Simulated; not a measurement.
## Ionisation potential and electron affinity of CaHBr (layers cut from the bulk crystal)

Aim: where the band edges of CaHBr (layers cut from the bulk crystal) lie below the vacuum, level by level.

Program: an electronic-structure code. Level of theory: density functionals and G0W0, plane waves, PAW, Coulomb interaction cut off across the vacuum. Results are calculated unless marked as measured.

## 1. Starting point

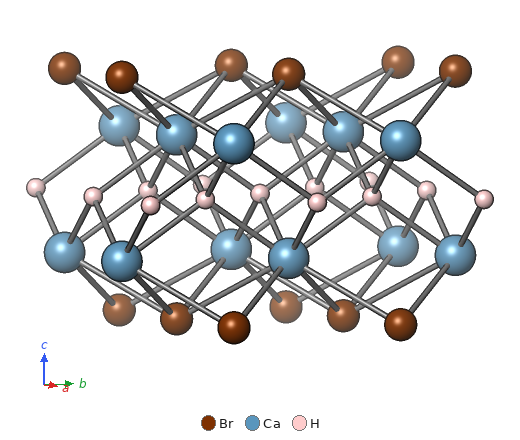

The cell as given, from the side, with the c axis up (bromine brown, calcium blue, hydrogen pink). 2×2×1 cells are drawn. Some periodic images of atoms are drawn too.

The cell holds 6 atoms: 2 Br, 2 Ca and 2 H. Its edges and angles: a = 3.730 Å, b = 3.730 Å, c = 33.700 Å, α = 90.0°, β = 90.0°, γ = 90.0°. It derives from CaHBr. Vacuum lies along c.

The structure was relaxed with PBEsol-D3(BJ). In the band run's own cell and settings the largest force is 0.06 eV/Å. The runs that relaxed it are not among those shown. The default PAW set here is soft_2. Its files were made with PBE. The Coulomb interaction is cut off across the vacuum.

## 2. PBEsol, 6×6×1 mesh

The cheap functional maps the bands first; the places of the edges decide which points the dearer methods must see.

This step: DFT, PBEsol, plane waves, PAW.

File input.yaml:

```yaml
crystal:
  lattice:
    - [3.7301671325, 0.0, 0.0]
    - [0.0, 3.7301671325, 0.0]
    - [0.0, 0.0, 33.7]
  atoms:
    - { symbol: Br, position: [0.0, 0.5, 0.4221900662] }
    - { symbol: Ca, position: [0.5, 0.0, 0.4620996269] }
    - { symbol: H, position: [0.5, 0.5, 0.5] }
    - { symbol: H, position: [0.0, 0.0, 0.5] }
    - { symbol: Ca, position: [0.0, 0.5, 0.5379003731] }
    - { symbol: Br, position: [0.5, 0.0, 0.5778099338] }
  periodic: [true, true, false]
kpoints:
  mp_grid: { grid: [6, 6, 1] }
  band_path:
    path: [[0, 0, 0], [0.5, 0, 0], [0.5, 0.5, 0], [0, 0.5, 0], [0, 0, 0]]
    npoints: 10
hamiltonian:
  xc: pbesol
scf:
  occupations: { method: fermi_dirac, width: 0.02 }
  n_extra_bands: 6
output:
  eigenvalues: true
  forces: true
  stress: true
  write_density: true
  write_potential: true
  elf: true
  volumetric_format: npy
```

Launch:

```bash
$ dft run input.yaml --threads 8 --pin off --max-ram 17510MiB --backend cpu --events-out ev --progress --plain --runs-dir out
```

Numbers of over 12 decimals in the logs are rounded to 6 here.

The log of the run:

```text
scf.n_extra_bands = 6 over 18 filled bands (N_el = 36.0): the run solves 24 bands
Engine: dft, aarch64-unknown-linux-gnu
Pseudopotentials: kind: paw
Pseudopotential: Br, paw, valence charge 7, recommended cutoff 420 eV (normal), Br.paw
Pseudopotential: Ca, paw, valence charge 10, recommended cutoff 420 eV (normal), Ca.paw
Pseudopotential: H, paw, valence charge 1, recommended cutoff 420 eV (normal), H.paw
Functional definition: PBEsol
  exchange = pbesol_x
  correlation = pbesol_c
Crystal: 6 atoms, lattice volume = 468.907 Å³
Basis set: ecut = 420 eV, 9161 PW (Γ), exchange–correlation on 50×50×480 points (8 copies of the dense FFT grid, shifted against one another)
Bands: 24, of which v1, the nominal top of the filled ones, is band 18 counted from 1 (17 counted from 0)
Symmetry: 16 space group operations
Space group: P4/nmm (ITA 129), of the structure as read, at distance tolerance 7.8e-5 Å
k-points: 10 of 36
Non-local potential: Br, projectors of the file, l = 0: 2, l = 1: 2, l = 2: 2
Non-local potential: Ca, projectors of the file, l = 0: 3, l = 1: 2, l = 2: 2
Non-local potential: H, projectors of the file, l = 0: 2, l = 1: 1
PAW form: soft (Blöchl's): semilocal exchange-correlation on the pseudo side does not see the compensation charge
PAW frozen core: Br, regenerated for the run's functional, and the local potential with it (the file was generated under x = pbe(κ = 0.804, μ = 0.219515), c = pbe(β = 0.066725))
PAW frozen core: Ca, regenerated for the run's functional, and the local potential with it (the file was generated under x = pbe(κ = 0.804, μ = 0.219515), c = pbe(β = 0.066725))
PAW one-centre angular grid: Br, 110 points (default); XC on 64 Gauss nodes
PAW one-centre angular grid: Ca, 110 points (default); XC on 64 Gauss nodes
PAW one-centre angular grid: H, 110 points (default); XC on 64 Gauss nodes
Initial density: superposition of atomic densities (neutral atoms: chi_scale 0, normalization atom), corrected by the library's trained network
Initial wavefunctions: pseudopotential atomic-orbital guess
Functional: x = pbesol(κ = 0.804, μ = 0.123457), c = pbesol(β = 0.046)
SCF iter   1: F=—  HF=-9099.881210 eV  |F-HF|=—  |Δ(HF+E_count)|=         —  Δρ=2.55e-3  dr2=2.62e-2  ethr=1.77e-3  ⟨swp⟩=23.9  Hψ=2861  notcnv=0
preconditioner: auto → Resta (q_TF=auto, 1.779 Å⁻¹)  ε∞=1.6  [insulator: Δε(μ)=3.979 eV  Ē_g=9.515 eV  σ=0.020 eV  W_gap=1.00  n_scr=46 (ndim 8)  ℏωp=7.7 eV  f_vac=0.733  D(μ)=0.00/eV (n_scr^D=0)  ε∞_Penn≈1.6  vacuum switching on, ρ_ref=6.6e-3 e/Å³]
SCF iter   2: F=—  HF=-9099.876762 eV  |F-HF|=—  |Δ(HF+E_count)|=   4.45e-3  Δρ=1.01e-3  dr2=3.53e-3  ethr=7.28e-5  ⟨swp⟩=3.3  Hψ=561  notcnv=0  defer=17
SCF iter   3: F=—  HF=-9099.876166 eV  |F-HF|=—  |Δ(HF+E_count)|=   5.96e-4  Δρ=1.83e-4  dr2=1.94e-4  ethr=9.81e-6  ⟨swp⟩=3.0  Hψ=475  notcnv=0  defer=17
SCF iter   4: F=—  HF=-9099.876181 eV  |F-HF|=—  |Δ(HF+E_count)|=   1.47e-5  Δρ=7.23e-5  dr2=1.54e-5  ethr=5.38e-7  ⟨swp⟩=3.0  Hψ=449  notcnv=0  defer=17
SCF iter   5: F=—  HF=-9099.875863 eV  |F-HF|=—  |Δ(HF+E_count)|=   3.18e-4  Δρ=2.31e-5  dr2=3.90e-6  ethr=4.29e-8  ⟨swp⟩=2.9  Hψ=428  notcnv=0  defer=17
SCF iter   6: F=—  HF=-9099.875864 eV  |F-HF|=—  |Δ(HF+E_count)|=   1.02e-6  Δρ=7.62e-6  dr2=3.89e-7  ethr=1.08e-8  ⟨swp⟩=2.9  Hψ=370  notcnv=0  defer=17
SCF iter   7: F=-9099.875864 eV  HF=-9099.875864 eV  |F-HF|=8.99e-10  |Δ(HF+E_count)|=   2.02e-7  Δρ=2.06e-6  dr2=2.87e-8  ethr=2.78e-10  ⟨swp⟩=23.4  Hψ=2537  notcnv=0
SCF 1 converged in 7 iterations: F = -9099.875864 eV  dr2 = 2.87e-8
[...]
NSCF: frozen V_eff on 41 k-points
SCF converged after 7 iterations
Free energy (F): -9099.875864 eV
Harris-Foulkes:  -9099.875864 eV  (|F-HF|=8.99e-10)
Internal energy: -9099.875864 eV  (E = F + TS)
E sigma→0 (E₀):  -9099.875864 eV
Fermi energy:    -4.726818 eV
--- Per-component energies (eV) ---
  E_band       = -708.350573
  E_kinetic    = 853.636552
  E_local      = -53806.929901  (includes V_loc(G=0)·N_el)
  E_nonlocal   = 273.144333
  E_hartree    = 26350.579968
  E_xc         = -815.355849
  E_vxc        = -575.212922  (∫ρ·V_xc dr)
  E_paw        = -6080.174028  (= ΣΔE_a)
  E_vpaw       = -154.130009  (= ΣTr[D̂ρ^β])
  E_aug_tail   = -0.002378  (compensation charges beyond the density's cutoff)
  E_ewald      = 24124.803308
  E_core_change = 0.422129  (= ΣΔE_core)
  E_smearing   = -0.000000  (= −TS)
  E_closure    = -0.000000  (closes the sum)
  Σ components = -9099.875864   (vs F -9099.875864, Δ=0.00e0)
--- Forces (eV/Å), atoms counted from 1 ---
  atom   1  Br     0.00000000     0.00000000    -0.05775279
  atom   2  Ca     0.00000000     0.00000000    -0.04367467
  atom   3  H     -0.00000000     0.00000000     0.00000000
  atom   4  H     -0.00000000     0.00000000    -0.00000000
  atom   5  Ca     0.00000000     0.00000000     0.04367467
  atom   6  Br     0.00000000     0.00000000     0.05775279
  max |Σ_I F_I| component: 6.94e-18 eV/Å
--- 2D stress c σ (N/m, compression-positive) ---
        1.114489       0.000000       0.000000
        0.000000       1.114489       0.000000
        0.000000       0.000000       0.000000
  P = ½ c Tr σ = 1.1145 N/m
--- Band table (eV; the first three rows and the last of 10) ---
  k-point 0: bands = [... 14 lower, -7.5240, -7.5240, -7.2860, -6.7729, -2.6968, -1.9632 (-1.9632°), -1.3209, -1.1286, ... 2 higher]
  k-point 1: bands = [... 14 lower, -7.5329, -7.5126, -7.1386, -6.7969, -2.2914, -1.9240, -1.5807 (-1.5807°), -1.3134 (-1.3134°), ... 2 higher]
  k-point 2: bands = [... 14 lower, -7.5195, -7.4997, -7.1385, -7.1340, -2.1457, -1.9410, -1.3956, -0.9668, ... 2 higher]
  k-point 9: bands = [... 14 lower, -8.1682, -8.1682, -7.6912, -7.6912, -2.1713, -2.1713, -0.4715, -0.4715, ... 2 higher]
  ° read free of the cell's end (the report's vacuum.weakly_bound_levels)
```

Wall time 2.8 s (8 threads of Arm Neoverse V2, shared host); peak memory 0.99 GiB; 19 s of CPU time.

The column dr2 measures how far the density is from self-consistency, as an energy; F and HF (Harris–Foulkes) agree once it is small.

This step gave:

```
filled bands                    : 18
gap                             : 4.062 eV
valence top at                  : k = (0.100, 0.000, 0.000)
conduction bottom at            : Γ
least direct gap                : 4.076 eV
cell height                     : 33.70 Å
thickness between outer atoms   : 5.244 Å
ionisation potential (top face) : 6.759 eV
electron affinity (top face)    : 2.697 eV
```

The gap is indirect, with the least direct gap 0.014 eV higher.

The planar mean of the electrostatic potential energy oscillates, so the rows of the table below give means over windows of 1.4 Å about each position, cut where the curve ends. Its maxima inside the range that stand out by 2 % of the span (Å: eV): -1.8: -10.7, -0.4: -5.42, 0.4: -5.42, 1.8: -10.7. Its minima: -2.5: -14.2, -1.3: -12.7, 0.0: -6.64, 1.3: -12.7, 2.5: -14.2.

Table of planar mean of the electrostatic potential energy by height above the sheet's middle; means over each step:

```csv
height above the sheet's middle (Å),planar mean of the electrostatic potential energy (eV)
-7.45,-3.4e-5
-6.05,-0.00183
-4.65,-0.146
-3.25,-6.86
-1.85,-12.3
-0.45,-7.44
0.95,-9.63
2.35,-12.4
3.75,-2.47
5.15,-0.0303
6.55,-4.0e-4
```

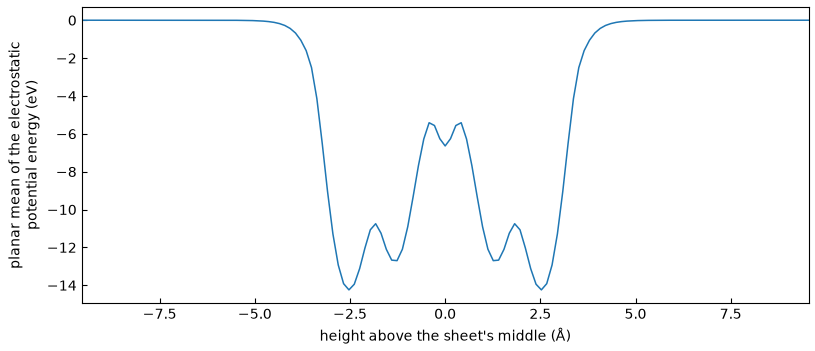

Planar mean of the electrostatic potential energy, plotted against height above the sheet's middle.

## 3. r2SCAN, 6×6×1 mesh

The meta-GGA depends on the orbitals through the kinetic-energy density, which usually opens the gap somewhat.

This step: DFT, r2SCAN, plane waves, PAW.

input.yaml, as its differences from that of step 2:

```diff
@@ -16,8 +16,13 @@
   band_path:
-    path: [[0, 0, 0], [0.5, 0, 0], [0.5, 0.5, 0], [0, 0.5, 0], [0, 0, 0]]
-    npoints: 10
+    path:
+      - [0.0, 0.0, 0.0]
+      - [0.5, 0.0, 0.0]
+      - [0.5, 0.5, 0.0]
+      - [0.0, 0.5, 0.0]
+      - [0.1, 0.0, 0.0]
+    npoints: 1
 hamiltonian:
-  xc: pbesol
+  xc: r2scan
 scf:
-  occupations: { method: fermi_dirac, width: 0.02 }
+  occupations: { method: fixed }
   n_extra_bands: 6
```

The log of the run:

```text
[...]
Crystal: 6 atoms, lattice volume = 468.907 Å³
Basis set: ecut = 500 eV, 11947 PW (Γ), exchange–correlation on 120×120×1000 points (64 copies of the dense FFT grid, shifted against one another)
Bands: 24, of which v1, the nominal top of the filled ones, is band 18 counted from 1 (17 counted from 0)
Symmetry: 16 space group operations
[...]
k-points: 10 of 36
[...]
SCF iter   1: F=—  HF=-9269.906100 eV  |F-HF|=—  |Δ(HF+E_count)|=         —  Δρ=2.33e-3  dr2=3.70e-2  dr2_τ=1.79e-2  ethr=1.77e-3  ⟨swp⟩=9.5  Hψ=1611  notcnv=0  defer=42
[...]
SCF iter   6: F=-9270.017960 eV  HF=-9270.017960 eV  |F-HF|=9.30e-8  |Δ(HF+E_count)|=   4.81e-6  Δρ=3.18e-6  dr2=5.47e-8  dr2_τ=8.02e-9  ethr=2.78e-10  ⟨swp⟩=38.3  Hψ=4263  notcnv=0
SCF 1 converged in 6 iterations: F = -9270.017960 eV  dr2 = 5.47e-8
[...]
NSCF: frozen V_eff on 5 k-points
[...]
atom   4  H     -0.00000000     0.00000000     0.00000000
  atom   5  Ca     0.00000000     0.00000000     0.05588778
  atom   6  Br     0.00000000     0.00000000     0.22635014
  max |Σ_I F_I| component: 4.93e-31 eV/Å
--- 2D stress c σ (N/m, compression-positive) ---
        2.609650       0.000000       0.000000
        0.000000       2.609650       0.000000
        0.000000       0.000000       0.000000
  P = ½ c Tr σ = 2.6096 N/m
--- Band table (eV; the first three rows and the last of 10) ---
  k-point 0: bands = [... 14 lower, -7.8838, -7.8838, -7.6468, -7.1291, -2.3909, -1.5404 (-1.5404°), -0.9033, -0.8021, ... 2 higher]
  k-point 1: bands = [... 14 lower, -7.8898, -7.8713, -7.5084, -7.1764, -1.9828, -1.6399 (-1.6399°), -1.1406 (-1.1406°), -1.0341 (-1.0341°), ... 2 higher]
  k-point 2: bands = [... 14 lower, -7.8721, -7.8545, -7.5223, -7.5150, -1.8649, -1.6352, -1.1174, -0.5500 (-0.5500°), ... 2 higher]
  k-point 9: bands = [... 14 lower, -8.4898, -8.4898, -8.1104, -8.1104, -1.8391, -1.8391, -0.1356, -0.1356, ... 2 higher]
  ° read free of the cell's end (the report's vacuum.weakly_bound_levels)
[key lines of the parts left out:]
SCF converged after 6 iterations
Free energy (F): -9270.017960 eV
Fermi energy:    -7.129129 eV
```

It took 4.3 s on 8 threads; peak memory 1.8 GiB; 30 s of CPU time.

Numbers from this step:

```
gap                             : 4.736 eV
valence top at                  : k = (0.100, 0.000, 0.000)
conduction bottom at            : Γ
least direct gap                : 4.738 eV
cell height                     : 33.70 Å
thickness between outer atoms   : 5.244 Å
ionisation potential (top face) : 7.127 eV
electron affinity (top face)    : 2.391 eV
```

The gap stands +0.67 eV against PBEsol.

## 4. HSE06, 4×4×1 mesh

The screened hybrid is the usual rung above semilocal functionals: a quarter of exact exchange, cut off beyond a few ångström.

This step: DFT, HSE06, plane waves, PAW.

input.yaml, as its differences from that of step 3:

```diff
@@ -14,3 +14,3 @@
 kpoints:
-  mp_grid: { grid: [6, 6, 1] }
+  mp_grid: { grid: [4, 4, 1] }
   band_path:
@@ -24,3 +24,3 @@
 hamiltonian:
-  xc: r2scan
+  xc: hse06
 scf:
@@ -28,9 +28,4 @@
   n_extra_bands: 6
+  convergence: { dr2_threshold: 1.0e-10 }
 output:
   eigenvalues: true
-  forces: true
-  stress: true
-  write_density: true
-  write_potential: true
-  elf: true
-  volumetric_format: npy
```

The log of the run:

```text
[...]
davidson cushion auto → on  (no smearing: the cushion is to keep the highest requested band from converging to the state above it; pin scf.eigensolver.cushion to override)
Crystal: 6 atoms, lattice volume = 468.907 Å³
Basis set: ecut = 420 eV, 9161 PW (Γ)
Bands: 24, of which v1, the nominal top of the filled ones, is band 18 counted from 1 (17 counted from 0)
Symmetry: 16 space group operations
[...]
k-points: 6 of 16
[...]
k-point 0: bands = [... 14 lower, -8.3497, -8.3497, -8.1206, -7.5267, -2.0790, -1.4898, -0.7756, -0.6964, ... 2 higher]
  k-point 1: bands = [... 14 lower, -8.3411, -8.3220, -7.9622, -7.7615, -1.4336, -1.4187, -0.6761, -0.6464, ... 2 higher]
  k-point 2: bands = [... 14 lower, -8.3108, -8.3108, -8.1186, -8.1186, -1.4224, -1.4224, -0.1725, -0.1725, ... 2 higher]
  k-point 5: bands = [... 14 lower, -9.0026, -9.0026, -8.6589, -8.6589, -1.6290, -1.6290, 0.1095, 0.1095, ... 2 higher]
  the weakly bound empty levels are not read free of the cell's end (exact_exchange)
[key lines of the parts left out:]
Free energy (F): -9245.612407 eV
Fermi energy:    -7.526708 eV
```

Wall time 35 s (8 threads); peak memory 5.3 GiB.

Numbers from this step:

```yaml
gap: 5.448 eV
valence_top_at: Γ
conduction_bottom_at: Γ
least_direct_gap: 5.448 eV
ionisation_potential_top_face: 7.527 eV
electron_affinity_top_face: 2.079 eV
```

The gap stands +1.39 eV against PBEsol.

## 5. PBE0, 4×4×1 mesh

PBE0 differs from HSE06 by long-range exchange, so the pair shows what that tail is worth.

This step: DFT, PBE0, plane waves, PAW.

input.yaml, as its differences from that of step 4:

```diff
@@ -24,3 +24,3 @@
 hamiltonian:
-  xc: hse06
+  xc: pbe0
 scf:
@@ -28,3 +28,2 @@
   n_extra_bands: 6
-  convergence: { dr2_threshold: 1.0e-10 }
 output:
```

The log of the run:

```text
[...]
Crystal: 6 atoms, lattice volume = 468.907 Å³
Basis set: ecut = 420 eV, 9161 PW (Γ)
Bands: 24, of which v1, the nominal top of the filled ones, is band 18 counted from 1 (17 counted from 0)
Symmetry: 16 space group operations
[...]
k-points: 6 of 16
[...]
SCF iter   1: F=—  HF=-9239.777787 eV  |F-HF|=—  |Δ(HF+E_count)|=         —  Δρ=9.16e-4  dr2=4.92e-3  ethr=1.77e-3  ⟨swp⟩=14.0  Hψ=930  notcnv=0
[...]
k-point 0: bands = [... 14 lower, -8.7360, -8.7360, -8.5115, -7.9135, -1.7211, -1.1596, -0.4726, -0.3293, ... 2 higher]
  k-point 1: bands = [... 14 lower, -8.7267, -8.7071, -8.3495, -8.1521, -1.0684, -1.0579, -0.3297, -0.2729, ... 2 higher]
  k-point 2: bands = [... 14 lower, -8.6957, -8.6957, -8.5098, -8.5098, -1.0571, -1.0571, 0.2049, 0.2049, ... 2 higher]
  k-point 5: bands = [... 14 lower, -9.4013, -9.4013, -9.0651, -9.0651, -1.2698, -1.2698, 0.4767, 0.4767, ... 2 higher]
  the weakly bound empty levels are not read free of the cell's end (exact_exchange)
[key lines of the parts left out:]
Free energy (F): -9245.945771 eV
Fermi energy:    -7.913473 eV
```

Wall time 36 s (8 threads); peak memory 5.3 GiB; 4.3 min of CPU time.

This step gave:

```yaml
gap: 6.192 eV
valence_top_at: Γ
conduction_bottom_at: Γ
least_direct_gap: 6.192 eV
ionisation_potential_top_face: 7.913 eV
electron_affinity_top_face: 1.721 eV
```

The gap stands +2.13 eV against PBEsol.

## 6. G0W0@PBEsol, 109 bands, 4×4×1 mesh

Now the one-shot GW correction: screening in the RPA, then the self-energy of the levels asked for.

This step: G0W0 on PBEsol, plane waves, PAW.

input.yaml, as its differences from that of step 5:

```diff
@@ -15,16 +15,11 @@
   mp_grid: { grid: [4, 4, 1] }
-  band_path:
-    path:
-      - [0.0, 0.0, 0.0]
-      - [0.5, 0.0, 0.0]
-      - [0.5, 0.5, 0.0]
-      - [0.0, 0.5, 0.0]
-      - [0.1, 0.0, 0.0]
-    npoints: 1
 hamiltonian:
-  xc: pbe0
+  xc: pbesol
 scf:
   occupations: { method: fixed }
-  n_extra_bands: 6
-output:
-  eigenvalues: true
+gw:
+  n_empty_bands: 91
+  ecut_chi: 19.5
+  qp_bands: [v2, c2]
+  qp_kpoints: band_edges
+  screening: { model: contour_deformation }
```

The log of the run:

```text
[...]
Crystal: 6 atoms, lattice volume = 468.907 Å³
Basis set: ecut = 420 eV, 9161 PW (Γ)
Bands: 24, of which v1, the nominal top of the filled ones, is band 18 counted from 1 (17 counted from 0)
Symmetry: 16 space group operations
[...]
k-points: 6 of 16
[...]
1    20     -2.0543    -6.6706    -3.5943   -12.5015  0.8224     0.2639     0.1823  root
[...]
5    17     -7.6905   -15.7028     2.7623   -11.9155  0.8049    -8.7314    -8.7155  root
     5    18     -7.6905   -15.7028     2.7623   -11.9155  0.8049    -8.7314    -8.7155  root
     5    19     -2.1699    -6.4855    -3.3554   -11.6857  0.8257    -0.2753    -0.3252  root
     5    20     -2.1699    -6.4855    -3.3554   -11.6857  0.8257    -0.2753    -0.3252  root
[key lines of the parts left out:]
SCF converged after 6 iterations
Free energy (F): -9099.864812 eV
Fermi energy:    -6.772124 eV
```

Elapsed: 6.4 s, on 8 threads; peak memory 1.1 GiB; 45 s of CPU time.

This step gave:

* bands summed: 109
* plane waves in the screening matrix: 93
* G0W0 gap on the mesh: 7.056 eV
* k of the valence top: 0, 0, 0
* k of the conduction bottom: 0, 0, 0
* starting gap on the mesh: 4.077 eV
* least direct G0W0 gap on the computed points: 7.056 eV

The gap on the mesh goes from 4.08 eV to 7.06 eV, a correction of +2.98 eV. Between the two edge states, bare exchange in place of the xc potential would open the gap by 8.52 eV, and correlation takes back 5.54 eV.

[end of part 1 of 2]

[Paths, hosts, dates, memory and timing lines, banners, echoed tables and standing remarks are left out of the program output.]

[Logs are printed without paths, hosts, clocks, repeated set-up lines and the standing remarks that a program may print on its own settings, such as how far it seeks lower states.]

[Runs of the session that timed out or met a known fault of the program may be left out.]

[Cells called generated may have been cut or substituted from an entry of the Crystallography Open Database or the Materials Project.]

[Hosts, paths, dates, database ids (printed as entryN), source tags and the programs' standing remarks are cut or masked in the printed files.]
